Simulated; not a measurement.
## Ti2FeS4: which magnetic order is lowest

Does Ti2FeS4 prefer parallel or opposed moments?

Method: PBEsol with U = 4.5 eV on Fe d and U = 3 eV on Ti d; plane-wave spin-polarised DFT, collinear, default PAW files, self-consistent single point.

### 1. Starting point

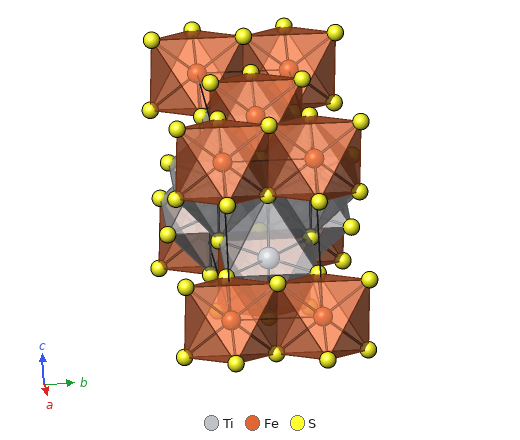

The cell as given, slightly off an axis (titanium light grey, iron orange, sulfur yellow). This picture shows the conventional cell, with its axes. Some periodic images of atoms are drawn too.

### 2. Run 1 (ferro +++)

A self-consistent run from these starting moments shows which magnetic state they lead to.

All moments start parallel, the simplest order.

input.yaml

```yaml
crystal:
  lattice:
    - [6.42529, -1.681109, 0.0]
    - [6.42529, 1.681109, 0.0]
    - [-2.670442, 0.0, 5.269907]
  atoms:
    - { symbol: Ti, position: [0.255098, 0.255098, 0.244938], spin: 1.0 }
    - { symbol: Ti, position: [0.744902, 0.744902, 0.755062], spin: 1.0 }
    - { symbol: Fe, position: [0.0, 0.0, 0.0], spin: 4.0 }
    - { symbol: S, position: [0.881369, 0.881369, 0.20649] }
    - { symbol: S, position: [0.118631, 0.118631, 0.79351] }
    - { symbol: S, position: [0.376375, 0.376375, 0.709026] }
    - { symbol: S, position: [0.623625, 0.623625, 0.290974] }
magnetization:
  spin_polarized: true
kpoints:
  mp_grid: { grid: [8, 8, 4] }
hamiltonian:
  xc: pbesol
  hubbard:
    sites:
      - { species: Fe, l: d, u_eff: 4.5 }
      - { species: Ti, l: d, u_eff: 3.0 }
    projectors: ortho-atomic
scf:
  occupations: { method: fermi_dirac, width: 0.02 }
checkpoint:
  write: ground.run
  compress: false
  write_wavefunctions: false
  write_every: 100000
```

Started as:

```bash
dft run input.yaml --threads 8 --pin off --max-ram 15360MiB --backend cpu --events-out ev --progress --plain --runs-dir out
```

Numbers of over 12 decimals in the logs are rounded to 6 here.

The program printed:

```text
Engine: dft, aarch64-unknown-linux-gnu
Pseudopotentials: kind: paw
Pseudopotential: Ti, paw, valence charge 12, recommended cutoff 420 eV (normal), Ti.paw
Pseudopotential: Fe, paw, valence charge 16, recommended cutoff 420 eV (normal), Fe.paw
Pseudopotential: S, paw, valence charge 6, recommended cutoff 420 eV (normal), S.paw
Functional definition: PBEsol
  exchange = pbesol_x
  correlation = pbesol_c
Crystal: 7 atoms, lattice volume = 113.847 Å³
Basis set: ecut = 420 eV, 2235 PW (Γ)
Bands: 42, of which v1, the nominal top of the filled ones, is band 32 counted from 1 (31 counted from 0)
Symmetry: 4 space group operations
Space group: C2/m (ITA 12), of the structure as read, at distance tolerance 4.8e-5 Å
Magnetic group: BNS 12.58 (UNI 65), of the structure as read, at distance tolerance 4.8e-5 Å
k-points: 78 of 256
Non-local potential: Ti, projectors of the file, l = 0: 3, l = 1: 2, l = 2: 3, l = 3: 1
Non-local potential: Fe, projectors of the file, l = 0: 3, l = 1: 2, l = 2: 3, l = 3: 1
Non-local potential: S, projectors of the file, l = 0: 2, l = 1: 2, l = 2: 2
PAW form: soft (Blöchl's): semilocal exchange-correlation on the pseudo side does not see the compensation charge
PAW frozen core: Ti, regenerated for the run's functional, and the local potential with it (the file was generated under x = pbe(κ = 0.804, μ = 0.219515), c = pbe(β = 0.066725))
PAW frozen core: Fe, regenerated for the run's functional, and the local potential with it (the file was generated under x = pbe(κ = 0.804, μ = 0.219515), c = pbe(β = 0.066725))
PAW frozen core: S, regenerated for the run's functional, and the local potential with it (the file was generated under x = pbe(κ = 0.804, μ = 0.219515), c = pbe(β = 0.066725))
PAW one-centre angular grid: Ti, 590 points (default); XC on 64 Gauss nodes
PAW one-centre angular grid: Fe, 590 points (default); XC on 64 Gauss nodes
PAW one-centre angular grid: S, 110 points (default); XC on 64 Gauss nodes
Initial density: superposition of atomic densities (chi_scale 0.1, normalization cell, long waves kept (reshape's long-wave potential 0.07 eV rms))
Starting moments: Σ|m| = 6 μB on 3 of 7 sites
Initial wavefunctions: pseudopotential atomic-orbital guess
Functional: x = pbesol(κ = 0.804, μ = 0.123457), c = pbesol(β = 0.046)
SCF iter   1: F=—  HF=-12939.401179 eV  |F-HF|=—  |Δ(HF+E_count)|=         —  Δρ=7.20e-2 (↑5.16e-2 ↓7.20e-2)  dr2=4.41e1  dr2_m=5.15e-1  M=6.612 μB ∫|m|=7.021 μB  β_m=1.00  ethr=3.10e-3  ⟨swp⟩=7.2  Hψ=26210  notcnv=0
preconditioner: auto → Kerker (q_TF=auto, 2.479 Å⁻¹)  [metal: Δε(μ)=0.008 eV  Ē_g=7.279 eV  σ=0.020 eV  W_gap=0.10  n_scr=34 (ndim 8)  ℏωp=22.0 eV  f_vac=0.000  D(μ)=5.31/eV (n_scr^D=46)]
spin=Collinear: Kerker preconditioning applied to the charge; magnetization (m = ρ↑ − ρ↓) channel mixes plain (no charge-response kernel on spin).
SCF iter   2: F=—  HF=-12936.264433 eV  |F-HF|=—  |Δ(HF+E_count)|=    3.14e0  Δρ=2.70e-2 (↑2.28e-2 ↓2.70e-2)  dr2=6.26e0  dr2_m=2.26e-1  M=5.956 μB ∫|m|=6.219 μB  β_m=0.30  ethr=3.10e-3  ⟨swp⟩=3.1  Hψ=14700  notcnv=0  defer=309
SCF iter   3: F=—  HF=-12935.943894 eV  |F-HF|=—  |Δ(HF+E_count)|=   3.21e-1  Δρ=2.55e-2 (↑1.88e-2 ↓2.55e-2)  dr2=3.01e0  dr2_m=2.72e-1  M=5.842 μB ∫|m|=6.087 μB  β_m=0.30  ethr=3.10e-3  ⟨swp⟩=2.5  Hψ=11184  notcnv=0  defer=422
SCF iter   4: F=—  HF=-12935.626753 eV  |F-HF|=—  |Δ(HF+E_count)|=   3.17e-1  Δρ=2.18e-2 (↑2.18e-2 ↓1.08e-2)  dr2=2.97e-1  dr2_m=2.34e-1  M=5.828 μB ∫|m|=6.054 μB  β_m=0.30  ethr=3.10e-3  ⟨swp⟩=2.8  Hψ=12692  notcnv=0  defer=452
SCF iter   5: F=—  HF=-12935.908154 eV  |F-HF|=—  |Δ(HF+E_count)|=   2.81e-1  Δρ=4.41e-2 (↑1.49e-2 ↓4.41e-2)  dr2=2.58e0  dr2_m=7.06e-1  M=5.119 μB ∫|m|=5.358 μB  β_m=0.30  ethr=4.64e-4  ⟨swp⟩=2.9  Hψ=13841  notcnv=0  defer=475
SCF iter   6: F=—  HF=-12936.025887 eV  |F-HF|=—  |Δ(HF+E_count)|=   1.18e-1  Δρ=2.19e-2 (↑8.12e-3 ↓2.19e-2)  dr2=6.04e-1  dr2_m=1.97e-1  M=5.444 μB ∫|m|=5.654 μB  β_m=1.00  ethr=4.64e-4  ⟨swp⟩=2.7  Hψ=10211  notcnv=0  defer=410
SCF iter   7: F=—  HF=-12936.094853 eV  |F-HF|=—  |Δ(HF+E_count)|=   6.90e-2  Δρ=7.64e-3 (↑7.35e-3 ↓7.64e-3)  dr2=6.13e-2  dr2_m=4.90e-2  M=5.791 μB ∫|m|=5.992 μB  β_m=1.00  ethr=4.64e-4  ⟨swp⟩=2.9  Hψ=10833  notcnv=0  defer=430
SCF iter   8: F=—  HF=-12936.178074 eV  |F-HF|=—  |Δ(HF+E_count)|=   8.32e-2  Δρ=2.05e-3 (↑2.01e-3 ↓2.05e-3)  dr2=7.71e-3  dr2_m=1.76e-3  M=5.855 μB ∫|m|=6.053 μB  β_m=0.30  ethr=9.58e-5  ⟨swp⟩=2.9  Hψ=9364  notcnv=0  defer=431
SCF iter   9: F=—  HF=-12936.232857 eV  |F-HF|=—  |Δ(HF+E_count)|=   5.48e-2  Δρ=2.21e-3 (↑1.58e-3 ↓2.21e-3)  dr2=6.09e-3  dr2_m=2.49e-3  M=5.882 μB ∫|m|=6.074 μB  β_m=0.30  ethr=1.21e-5  ⟨swp⟩=2.7  Hψ=13175  notcnv=0  defer=504
Mixer restart at iter 9: flushing history
spin-set hold released at iteration 9 (site moments contracting): the magnetisation degrees of freedom join the quasi-Newton model from the next iteration; the mixer history was flushed
[...]
SCF 1 converged in 36 iterations: F = -12936.360867 eV  dr2 = 2.68e-8
  greatest PAW one-centre occupation: 1.004 electrons in one spin orbital (limit 2), on the Fe atom at site 2 (counted from 0), in its partial waves of l = 1
Following the negative reading down, search 1: the free energy F (with its fill's electron-count term) along its direction. At the converged state itself: F - F(close) = -1.128e-10 eV
  point 1 (+, 4.0e-4 eV away): F - F(close) = -9.470e-5 eV
  point 2 (+, 1.6e-3 eV away): F - F(close) = -3.534e-4 eV
  point 3 (+, 6.4e-3 eV away): F - F(close) = -1.394e-3 eV
  point 4 (+, 2.6e-2 eV away): F - F(close) = -5.695e-3 eV
  point 5 (+, 1.0e-1 eV away): F - F(close) = -2.372e-2 eV
  point 6 (+, 4.1e-1 eV away): F - F(close) = -7.820e-2 eV
  point 7 (+, 1.6e0 eV away): F - F(close) = -1.441e-1 eV
  point 8 (+, 6.6e0 eV away): F - F(close) = +3.609e-2 eV
  point 9 (-, 1.0e-1 eV away): F - F(close) = -2.707e-2 eV
  point 10 (-, 4.1e-1 eV away): F - F(close) = -7.309e-2 eV
  point 11 (-, 1.6e0 eV away): F - F(close) = -1.005e-1 eV
  point 12 (-, 6.6e0 eV away): F - F(close) = +9.685e-2 eV
Initial density: handed on by an earlier stage of this run
Starting moments: Σ|m| = 6 μB on 3 of 7 sites; this step starts from the density that it was given
Initial wavefunctions: those handed on with the density
[...]
preconditioner: auto → Resta (q_TF=auto, 2.479 Å⁻¹)  ε∞=8.4  [insulator: Δε(μ)=0.167 eV  Ē_g=8.085 eV  σ=0.020 eV  W_gap=0.97  n_scr=34 (ndim 8)  ℏωp=22.0 eV  f_vac=0.007  D(μ)=0.03/eV (n_scr^D=0)  ε∞_Penn≈8.4]
spin=Collinear: Resta preconditioning applied to the charge; magnetization (m = ρ↑ − ρ↓) channel mixes plain (no charge-response kernel on spin).
[...]
SCF 2 converged in 17 iterations: F = -12936.551908 eV  dr2 = 1.12e-8
The result is that of the SCF that stage 1 started: 0.19 eV lower in free energy than the state whose close was followed first; 36 iterations were spent on what was left
Symmetry: 2 space group operations
k-points: 78 of 256 (time reversal used)
Initial density: read from a saved state, or passed on in memory by an earlier SCF of this step, an earlier step, the calling program or the single point that the run made first
Initial wavefunctions: those read from a saved state, or passed on in memory by an earlier step or the calling program
[...]
preconditioner: auto → Resta (q_TF=auto, 2.479 Å⁻¹)  ε∞=8.4  [insulator: Δε(μ)=0.128 eV  Ē_g=8.088 eV  σ=0.020 eV  W_gap=0.92  n_scr=34 (ndim 8)  ℏωp=22.0 eV  f_vac=0.007  D(μ)=0.10/eV (n_scr^D=0)  ε∞_Penn≈8.4]
spin=Collinear: Resta preconditioning applied to the charge; magnetization (m = ρ↑ − ρ↓) channel mixes plain (no charge-response kernel on spin).
[...]
SCF iter   6: F=-12936.583580 eV  HF=-12936.583580 eV  |F-HF|=1.19e-8  |Δ(HF+E_count)|=   1.38e-7  Δρ=3.59e-6 (↑3.59e-6 ↓2.28e-6)  dr2=2.55e-8  dr2_m=2.98e-9  M=6.000 μB ∫|m|=6.088 μB  ethr=1.56e-10  ⟨swp⟩=2.7  Hψ=18403  notcnv=0
SCF iter   7: F=-12936.583580 eV  HF=-12936.583580 eV  |F-HF|=1.18e-8  |Δ(HF+E_count)|=  1.64e-10  Δρ=3.60e-6 (↑3.60e-6 ↓2.28e-6)  dr2=2.54e-8  dr2_m=3.01e-9  M=6.000 μB ∫|m|=6.088 μB  ethr=3.98e-11  ⟨swp⟩=1.5  Hψ=21558  notcnv=0
SCF 3 converged in 7 iterations: F = -12936.583580 eV  dr2 = 2.54e-8
iter 1 solved again at ethr=3.97e-11 eV; its pass at ethr=3.10e-3 eV (dr2=2.54e-8 eV) is discarded
SCF iter   1: F=—  HF=-12936.583580 eV  |F-HF|=—  |Δ(HF+E_count)|=         —  Δρ=3.60e-6 (↑3.60e-6 ↓2.28e-6)  dr2=2.54e-8  dr2_m=3.01e-9  M=6.000 μB ∫|m|=6.088 μB  β_m=0.30  ethr=3.97e-11  ⟨swp⟩=1.0  Hψ=24816  notcnv=0
preconditioner: auto → Resta (q_TF=auto, 2.479 Å⁻¹)  ε∞=8.4  [insulator: Δε(μ)=0.153 eV  Ē_g=8.098 eV  σ=0.020 eV  W_gap=0.96  n_scr=34 (ndim 8)  ℏωp=22.0 eV  f_vac=0.007  D(μ)=0.03/eV (n_scr^D=0)  ε∞_Penn≈8.4]
spin=Collinear: Resta preconditioning applied to the charge; magnetization (m = ρ↑ − ρ↓) channel mixes plain (no charge-response kernel on spin).
SCF iter   2: F=-12936.583580 eV  HF=-12936.583580 eV  |F-HF|=4.13e-10  |Δ(HF+E_count)|=  5.95e-10  Δρ=2.89e-6 (↑2.89e-6 ↓1.47e-6)  dr2=1.22e-8  dr2_m=2.43e-9  M=6.000 μB ∫|m|=6.088 μB  ethr=3.97e-11  ⟨swp⟩=2.0  Hψ=12165  notcnv=0
SCF 4 converged in 2 iterations: F = -12936.583580 eV  dr2 = 1.22e-8
iter 1 solved again at ethr=1.90e-11 eV; its pass at ethr=1.56e-6 eV (dr2=1.22e-8 eV) is discarded
SCF iter   1: F=—  HF=-12936.583580 eV  |F-HF|=—  |Δ(HF+E_count)|=         —  Δρ=2.89e-6 (↑2.89e-6 ↓1.47e-6)  dr2=1.21e-8  dr2_m=2.43e-9  M=6.000 μB ∫|m|=6.088 μB  ethr=1.90e-11  ⟨swp⟩=1.0  Hψ=32174  notcnv=0
spin=Collinear: Resta preconditioning applied to the charge; magnetization (m = ρ↑ − ρ↓) channel mixes plain (no charge-response kernel on spin).
SCF iter   2: F=—  HF=-12936.583581 eV  |F-HF|=—  |Δ(HF+E_count)|=   1.09e-6  Δρ=4.43e-5 (↑4.43e-5 ↓3.07e-5)  dr2=8.94e-6  dr2_m=1.48e-7  M=6.000 μB ∫|m|=6.089 μB  ethr=1.56e-6  ⟨swp⟩=3.3  Hψ=27604  notcnv=0
SCF iter   3: F=—  HF=-12936.583580 eV  |F-HF|=—  |Δ(HF+E_count)|=   1.01e-6  Δρ=5.96e-6 (↑5.05e-6 ↓5.96e-6)  dr2=3.64e-7  dr2_m=6.67e-9  M=6.000 μB ∫|m|=6.088 μB  ethr=1.69e-8  ⟨swp⟩=2.6  Hψ=16996  notcnv=0
SCF iter   4: F=-12936.583580 eV  HF=-12936.583580 eV  |F-HF|=4.97e-9  |Δ(HF+E_count)|=   5.00e-8  Δρ=1.20e-6 (↑1.20e-6 ↓9.41e-7)  dr2=6.14e-9  dr2_m=2.25e-10  M=6.000 μB ∫|m|=6.088 μB  ethr=1.56e-10  ⟨swp⟩=1.5  Hψ=15177  notcnv=0
an SCF along what the orbitals of the run's state read of its open shells (or to have them read: on a GPU, or by another smearing), with 2 of the crystal's symmetry operations given up, reached no lower state that the run goes on to. This is no proof of a minimum
SCF converged after 2 iterations
Stability not told: the lowest value that the SCF's own minimisation read on its close, 7.2e-2 (residual 1.8e-3), is positive but too near zero to vouch for directions that it does not look along: no lower mode is shown, and none is ruled out
Magnetization: 5.9999 μB (35.0000 up, 29.0000 down)
Absolute magnetization: 6.0894 μB (∫|ρ↑−ρ↓|, with the PAW one-centre terms)
Spin contamination: 0.0551 ħ² per cell (⟨S²⟩ above its minimum at these occupations)
Per-site moments (μB) at R_I (Å): [(0.838539, 0.997188), (0.838539, 0.997188), (3.342694, 0.966826), (0.014704, 0.966826), (0.014704, 0.966826), (0.050963, 0.996526), (0.050963, 0.996526)]
Free energy (F): -12936.583580 eV
Harris-Foulkes:  -12936.583580 eV  (|F-HF|=4.13e-10)
Internal energy: -12936.583518 eV  (E = F + TS)
E sigma→0 (E₀):  -12936.583549 eV
Entropy (-TS):   -0.000062 eV (-0.009 meV/atom)
Fermi energy:    11.287299 eV
--- Per-component energies (eV) ---
  E_band       = -661.266421
  E_kinetic    = 1326.627660
  E_local      = -5702.956171  (includes V_loc(G=0)·N_el)
  E_nonlocal   = 363.135533
  E_hartree    = 2387.470235
  E_xc         = -698.963147
  E_vxc        = -749.083819  (∫ρ·V_xc dr)
  E_hubbard    = 5.684916  (on-site DFT+U / exact-exchange correction)
  E_vhub       = -11.289440  (the Hubbard potential's part of the band-sum identity)
  E_paw        = -5720.706952  (= ΣΔE_a)
  E_vpaw       = -662.639737  (= ΣTr[D̂ρ^β])
  E_aug_tail   = 0.001109  (compensation charges beyond the density's cutoff)
  E_ewald      = -4897.582467
  E_core_change = 0.705768  (= ΣΔE_core)
  E_smearing   = -0.000062  (= −TS)
  E_closure    = 0.000000  (closes the sum)
  Σ components = -12936.583580   (vs F -12936.583580, Δ=0.00e0)
--- Band table (eV; the first three rows and the last of 156) ---
  k-point 0 ↑: bands = [... 28 lower, 9.4111, 9.5111, 9.7382, 9.8590, 10.1132, 10.2429, 10.3783, 11.3595, ... 6 higher]
  k-point 1 ↑: bands = [... 28 lower, 8.6902, 9.3331, 9.4362, 9.6109, 10.1656, 10.2648, 10.6326, 11.6864, ... 6 higher]
  k-point 2 ↑: bands = [... 28 lower, 8.4202, 9.2767, 9.3646, 9.5336, 10.2878, 10.3565, 10.6189, 12.1086, ... 6 higher]
  k-point 77 ↓: bands = [... 28 lower, 9.0229, 11.9682, 12.2025, 12.3943, 12.6108, 12.7555, 13.0070, 13.3402, ... 6 higher]
Occupation matrices written to <dir>
```

Run time: 4.6 min. Hardware: 8 threads of Arm Neoverse N1, shared host; peak memory 2.3 GiB; 36 min of CPU time.

Site moment by atom:

```tsv
atom	site moment (μB)
Ti1	0.84
Ti2	0.84
Fe3	3.34
S4	0.01
S5	0.01
S6	0.05
S7	0.05
```

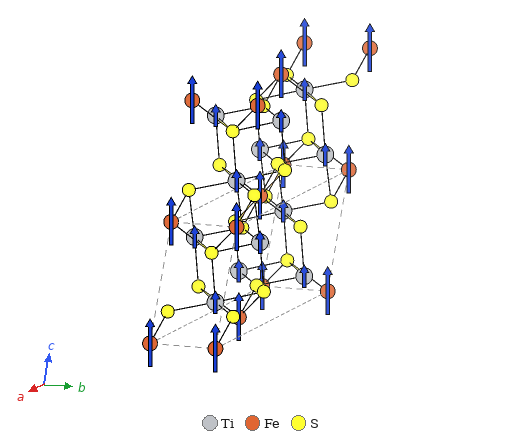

Site moment as arrows, the longest 3.34 μB. Up and down stand for the sign. Arrows give size and sign along the axis of quantisation, drawn up and down the page. Each arrow also spans its atom, so small moments look longer than they are. 1×1×2 conventional cells are drawn. Some periodic images of atoms are drawn too.

The run ends ferromagnetic, with moments up to 3.34 μB.

(Continued in part 2 of 3.)

[Logs and program files are shortened in this print: banners, set-up blocks, solver, clock and traceback lines can be left out without a mark of their own.]

[Logs are printed without paths, hosts, clocks, repeated set-up lines and the standing remarks that a program may print on its own settings, such as how far it seeks lower states.]

[Hosts, paths, dates, database ids (printed as entryN), source tags and the programs' standing remarks are cut or masked in the printed files.]

[Where a cell is said to come from a database of computed structures, the database is the Materials Project.]
